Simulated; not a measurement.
# Bands of Tl along high-symmetry lines

Tl, hexagonal, space group P6₃/mmc (No. 194), a = 3.509 Å and c = 11.266 Å. These bands were taken from an RPBE calculation by the program (a plane-wave cutoff of 420 eV and 12 × 12 × 4 k-points). Dots are the computed points. Zero is the Fermi level.

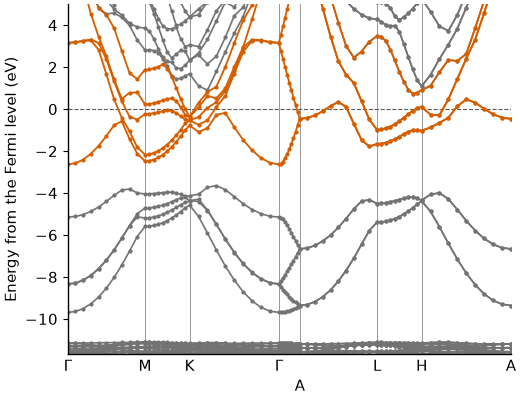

Five bands cross the Fermi level on these lines, so there is no gap. The lowest of them runs from −2.64 eV at Γ to 0.47 eV between H and A (about 50 % of the way from H). Another, higher up, runs from −2.17 eV at M to 3.27 eV between Γ and M (about 30 % of the way from Γ). No spin–orbit coupling is included, which for Tl changes the bands noticeably. The structure is taken as given: this run doesn't tell whether it is the form that the compound takes at room conditions.

Cost of the run (SCF, bands and DOS, RPBE, Tl, 4 atoms, k-mesh 12×12×4, cutoff 420 eV, dense mesh 18×18×6): 21 s of wall time on 2 threads of Arm Neoverse V2, shared host.
